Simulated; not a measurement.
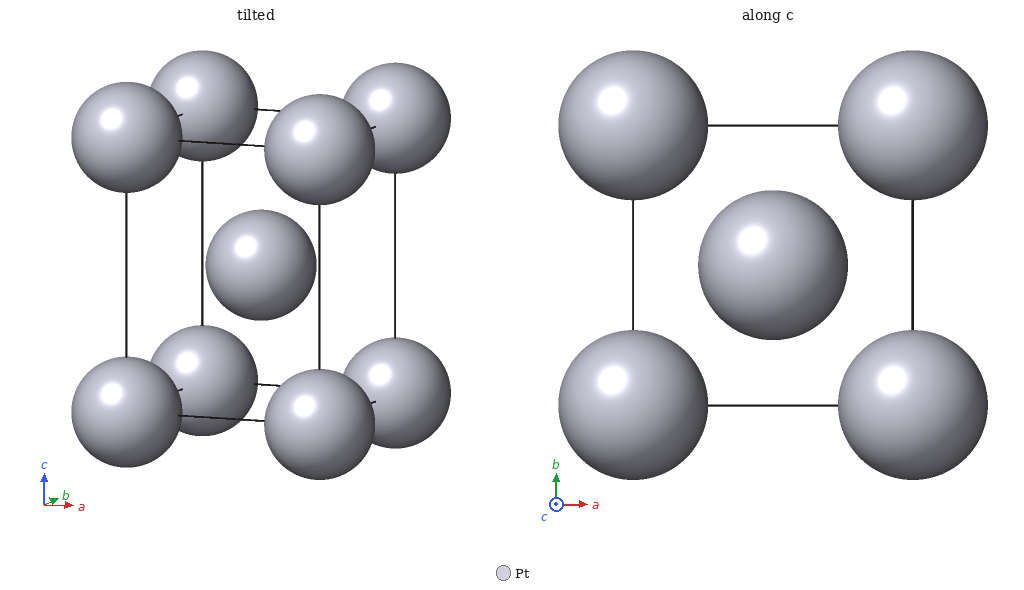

View slightly off an axis and along the c axis, drawn as a spheres-only model. Lines trace the edges of the conventional unit cell.

Pt, space group I4/mmm (No. 139), a = 2.83 Å, b = 2.83 Å, c = 3.80 Å, α = 90.00°, β = 90.00°, γ = 90.00°.

Method used: DFT PBEsol, scalar-relativistic, plane waves, PAW. It ran with an energy cutoff of 420 eV, k-points about 0.25 Å⁻¹ apart, Gaussian smearing of 0.1 eV, no spin polarisation.

> Classify it as metallic or gapped, with the value.

A metal: bands cross the Fermi level.

> How far is the cell from zero pressure?

The computed pressure is -3.1 GPa (stretched: it would shrink). The stress isn't hydrostatic: its largest component is 4.6 GPa.

Provenance: a structure listed in the Materials Project. The cell was then strained or its atoms displaced on purpose. It went into a calculation with the program.

Timing: the PBEsol single point behind this (2 atoms in its input) needed 1.3 s of wall time on 4 threads of Intel Xeon 6975P-C (Granite Rapids), with a peak memory of 0.48 GiB. The host was shared with other jobs. The program was a development build.
